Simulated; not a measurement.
**Single-point calculation, with input and output: La2Sb**

System: La2Sb (6 atoms in the cell).
Method: DFT PBE, scalar-relativistic, plane waves, PAW, no spin polarisation.

The structure derives from an entry of the Crystallography Open Database. Figures and captions count atoms from 1; the log counts them from 0 in places.

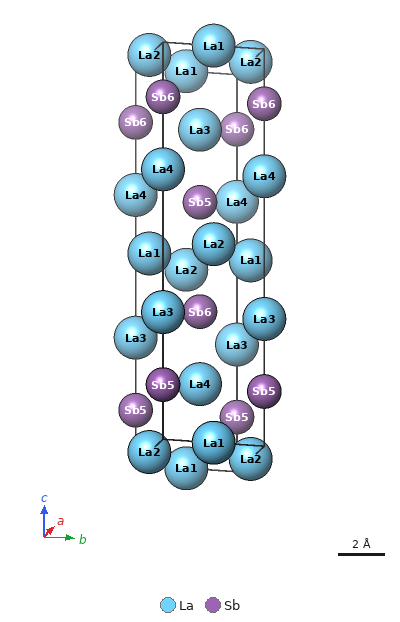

**Figure 1.** The structure as given in the input (spheres-only view of the cell 2 times as large as that of the calculation, set on its symmetry axes, seen at an oblique angle; atoms are numbered from 1 in the order of the input). An atom can appear more than once, as a periodic image.

Input:
```yaml
crystal:
  lattice:
    - [-2.32218933, 2.32218933, 9.07906298]
    - [2.32218933, -2.32218933, 9.07906298]
    - [2.32218933, 2.32218933, -9.07906298]
  atoms:
    - { symbol: La, position: [0.5, 0.0, 0.5] }
    - { symbol: La, position: [0.0, 0.5, 0.5] }
    - { symbol: La, position: [0.3203, 0.3203, 0.0] }
    - { symbol: La, position: [0.6797, 0.6797, 0.0] }
    - { symbol: Sb, position: [0.1377, 0.1377, 0.0] }
    - { symbol: Sb, position: [0.8623, 0.8623, 0.0] }
basis:
  ecutwfc: 420
kpoints:
  mp_grid: { grid: [6, 6, 6] }
hamiltonian:
  xc: pbe
scf:
  occupations: { method: gaussian, width: 0.1 }
output:
  forces: true
  stress: true
  eigenvalues: true
```

Launched with:
```bash
dft run input.yaml --threads 8 --pin off --max-ram 14336MiB --backend cpu --events-out ev --progress --plain --runs-dir out
```

What the program printed:
```
basis.fft_grid_basis auto: the FFT boxes are laid along the combinations [[1, 0, 1], [0, 1, 1], [0, 0, 1]] of the cell's own vectors, 4.644, 4.644 and 9.655 Å long. The dense box has 32×32×72 points. Along the cell's own vectors, as sized, it would have 72×72×72, 5.06 times as many. Of the 16 symmetry operations that the crystal satisfies within crystal.symmetry.tolerance (time reversal apart; of a slab, those that keep its plane) the dense box along the cell's own vectors carries 16, and the one as laid loses 12 of those. basis.fft_grid_basis: typed keeps the cell's own vectors: state it where this run's energies or levels are differenced outside the engine with another run's, or held beside a run that keeps those vectors.
Engine: dft, x86_64-unknown-linux-gnu
Pseudopotentials: kind: paw
Pseudopotential: La, paw, valence charge 11, recommended cutoff 420 eV (normal), La.paw
Pseudopotential: Sb, paw, valence charge 15, recommended cutoff 420 eV (normal), Sb.paw
Functional definition: PBE
  parameter kappa = 0.804
  parameter beta = 0.06672455060314922
  exchange = pbe_x(kappa = kappa, mu = beta*pi^2/3)
  correlation = pbe_c(beta = beta)
Crystal: 6 atoms, lattice volume = 195.838 Å³
Basis set: ecut = 420 eV, 3839 PW (Γ), FFT grids on a1+a3, a2+a3, a3, exchange–correlation on 64×64×144 points (8 copies of the dense FFT grid, shifted against one another)
Bands: 45, of which v1, the nominal top of the filled ones, is band 37 counted from 1 (36 counted from 0)
Symmetry: 16 space group operations
Space group: I4/mmm (ITA 139), of the structure as read, at distance tolerance 5.8e-5 Å
k-points: 30 of 216
Non-local potential: La, projectors of the file, l = 0: 3, l = 1: 2, l = 2: 2, l = 3: 3
Non-local potential: Sb, projectors of the file, l = 0: 2, l = 1: 2, l = 2: 2, l = 3: 2
PAW form: soft (Blöchl's): semilocal exchange-correlation on the pseudo side does not see the compensation charge
PAW one-centre angular grid: La, 590 points (default); XC on 64 Gauss nodes
PAW one-centre angular grid: Sb, 590 points (default); XC on 64 Gauss nodes
Initial density: superposition of atomic densities (neutral atoms: chi_scale 0, normalization atom), corrected by the library's trained network
Initial wavefunctions: pseudopotential atomic-orbital guess
Functional: x = pbe(κ = 0.804, μ = 0.2195149727645171), c = pbe(β = 0.06672455060314922)
SCF iter   1: F=—  HF=-37974.830589 eV  |F-HF|=—  |Δ(HF+E_count)|=         —  Δρ=3.64e-3  dr2=9.94e-2  ethr=1.77e-3  ⟨swp⟩=7.8  Hψ=6347  notcnv=0
preconditioner: auto → Kerker (q_TF=auto, 2.320 Å⁻¹)  [metal: Δε(μ)=0.010 eV  Ē_g=11.067 eV  σ=0.100 eV  W_gap=0.06  n_scr=42 (ndim 8)  ℏωp=18.0 eV  f_vac=0.000  D(μ)=9.21/eV (n_scr^D=80)]
SCF iter   2: F=—  HF=-37974.818678 eV  |F-HF|=—  |Δ(HF+E_count)|=   1.19e-2  Δρ=1.97e-3  dr2=1.70e-2  ethr=1.34e-4  ⟨swp⟩=3.7  Hψ=2118  notcnv=0  defer=50
SCF iter   3: F=—  HF=-37974.816586 eV  |F-HF|=—  |Δ(HF+E_count)|=   2.09e-3  Δρ=1.04e-3  dr2=4.86e-3  ethr=2.30e-5  ⟨swp⟩=2.1  Hψ=1999  notcnv=0  defer=50
SCF iter   4: F=—  HF=-37974.816069 eV  |F-HF|=—  |Δ(HF+E_count)|=   5.18e-4  Δρ=2.35e-4  dr2=1.92e-4  ethr=6.57e-6  ⟨swp⟩=2.0  Hψ=1710  notcnv=0  defer=50
SCF iter   5: F=—  HF=-37974.816070 eV  |F-HF|=—  |Δ(HF+E_count)|=   9.79e-7  Δρ=7.33e-5  dr2=2.58e-5  ethr=2.59e-7  ⟨swp⟩=2.0  Hψ=2279  notcnv=0  defer=50
SCF iter   6: F=—  HF=-37974.816217 eV  |F-HF|=—  |Δ(HF+E_count)|=   1.47e-4  Δρ=2.14e-5  dr2=2.01e-6  ethr=3.49e-8  ⟨swp⟩=2.1  Hψ=2363  notcnv=0  defer=50
SCF iter   7: F=—  HF=-37974.816217 eV  |F-HF|=—  |Δ(HF+E_count)|=   7.88e-8  Δρ=6.18e-6  dr2=1.78e-7  ethr=2.72e-9  ⟨swp⟩=2.1  Hψ=2282  notcnv=0  defer=50
SCF iter   8: F=-37974.816217 eV  HF=-37974.816217 eV  |F-HF|=4.29e-9  |Δ(HF+E_count)|=   4.26e-9  Δρ=1.97e-6  dr2=1.16e-8  ethr=1.35e-10  ⟨swp⟩=17.8  Hψ=7802  notcnv=0
SCF 1 converged in 8 iterations: F = -37974.816217 eV  dr2 = 1.16e-8
  greatest PAW one-centre occupation: 0.995 electrons in one spin orbital (limit 2), on the Sb atom at site 5 (counted from 0), in its partial waves of l = 2
SCF converged after 8 iterations
Free energy (F): -37974.816217 eV
Harris-Foulkes:  -37974.816217 eV  (|F-HF|=4.29e-9)
Internal energy: -37974.771599 eV  (E = F + TS)
E sigma→0 (E₀):  -37974.793908 eV
Entropy (-TS):   -0.044618 eV (-7.436 meV/atom)
Fermi energy:    11.492209 eV
--- Per-component energies (eV) ---
  E_band       = -440.904141
  E_kinetic    = 1189.172434
  E_local      = -4663.112967  (includes V_loc(G=0)·N_el)
  E_nonlocal   = 1107.093873
  E_hartree    = 1980.514520
  E_xc         = -836.628647
  E_vxc        = -786.314649  (∫ρ·V_xc dr)
  E_paw        = -30819.311485  (= ΣΔE_a)
  E_vpaw       = -1248.776400  (= ΣTr[D̂ρ^β])
  E_aug_tail   = -0.000004  (compensation charges beyond the density's cutoff)
  E_ewald      = -5932.499324
  E_smearing   = -0.044618  (= −TS)
  E_closure    = 0.000000  (closes the sum)
  Σ components = -37974.816217   (vs F -37974.816217, Δ=0.00e0)
--- Forces (eV/Å), atoms counted from 1 ---
  atom   1  La    -0.00000000     0.00000000     0.00000000
  atom   2  La     0.00000000     0.00000000     0.00000000
  atom   3  La     0.00000000     0.00000000     0.06003331
  atom   4  La     0.00000000     0.00000000    -0.06003331
  atom   5  Sb     0.00000000     0.00000000    -0.01115196
  atom   6  Sb     0.00000000     0.00000000     0.01115196
  max |Σ_I F_I| component: 1.73e-17 eV/Å
--- Stress (GPa, compression-positive) ---
        0.429363       0.000000       0.000000
        0.000000       0.429363       0.000000
        0.000000       0.000000       0.625103
  P = ⅓ Tr σ = 0.4946 GPa (4.946 kbar)
--- Band table (eV; the first three rows and the last of 30) ---
  k-point 0: bands = ["-21.4944", "-21.4532", "-21.2894", "-20.7593", "-16.8481", "-16.8481", "-16.8435", "-16.8406", "-16.8388", "-16.8388", "-16.8387", "-16.8387", "-16.8363", "-16.8353", "-5.7159", "-5.7159", "-5.4122", "-5.2545", "-5.2064", "-5.2064", "-5.0530", "-5.0530", "-4.8125", "-4.4690", "-3.9587", "-3.9587", "2.1092", "2.7208", "7.9111", "9.4820", "9.5684", "9.6360", "9.6360", "10.3677", "10.3677", "10.6338", "10.8358", "11.1762", "11.4888", "12.0669", "12.0669", "12.7266", "12.9042", "12.9061", "12.9192"]
  k-point 1: bands = ["-21.4855", "-21.4553", "-21.2257", "-20.8273", "-16.8485", "-16.8485", "-16.8434", "-16.8410", "-16.8389", "-16.8386", "-16.8384", "-16.8383", "-16.8355", "-16.8347", "-5.8194", "-5.4154", "-5.2943", "-5.2658", "-5.2505", "-5.1145", "-5.0966", "-5.0564", "-4.8160", "-4.5518", "-4.5337", "-3.9046", "2.4091", "2.7955", "8.3587", "8.9353", "9.2576", "9.5608", "9.6288", "9.6304", "10.0760", "11.1069", "11.1430", "11.3911", "11.6252", "12.4310", "12.4576", "12.7733", "12.8825", "12.9220", "12.9585"]
  k-point 2: bands = ["-21.4700", "-21.4602", "-21.0920", "-20.9587", "-16.8478", "-16.8477", "-16.8428", "-16.8413", "-16.8394", "-16.8388", "-16.8378", "-16.8377", "-16.8338", "-16.8336", "-6.0112", "-5.6324", "-5.3407", "-5.3367", "-5.2983", "-5.1205", "-5.0931", "-5.0577", "-4.7607", "-4.6553", "-4.2971", "-3.7918", "2.6771", "2.7658", "8.7017", "8.9228", "8.9702", "8.9807", "9.2604", "9.7013", "10.6544", "11.0532", "11.4012", "11.4588", "12.2588", "12.5950", "12.8863", "12.8926", "12.9057", "12.9181", "13.0602"]
  k-point 29: bands = ["-21.4900", "-21.4584", "-21.2886", "-20.7593", "-16.8481", "-16.8481", "-16.8434", "-16.8406", "-16.8391", "-16.8391", "-16.8383", "-16.8383", "-16.8362", "-16.8354", "-5.7187", "-5.7187", "-5.4596", "-5.1929", "-5.1929", "-5.1060", "-5.0634", "-5.0634", "-4.9234", "-4.4690", "-3.9589", "-3.9589", "2.3364", "2.5104", "8.0365", "9.2742", "9.4077", "9.4471", "9.4471", "10.6022", "10.6371", "10.6823", "10.6823", "11.0560", "12.0225", "12.4423", "12.4423", "12.5628", "12.5628", "12.6429", "12.7873"]
```

Results in brief:

| quantity | value |
| --- | --- |
| outcome | converged |
| space group (tolerance 0.01 Å) | I4/mmm (139) |
| electrons treated | 74 |
| free energy | −37974.8162 eV |
| Fermi energy | 11.492 eV |
| gap on the k-point mesh | none (metallic) |
| pressure | 0.49 GPa |
| largest force (length of the vector) | 0.060 eV/Å |
| hardware | 8 threads of Intel Xeon (Granite Rapids), 32 GiB of memory available, shared host |
| wall time | 1.6 s (CPU time 12 s) |
| peak memory | 0.97 GiB |
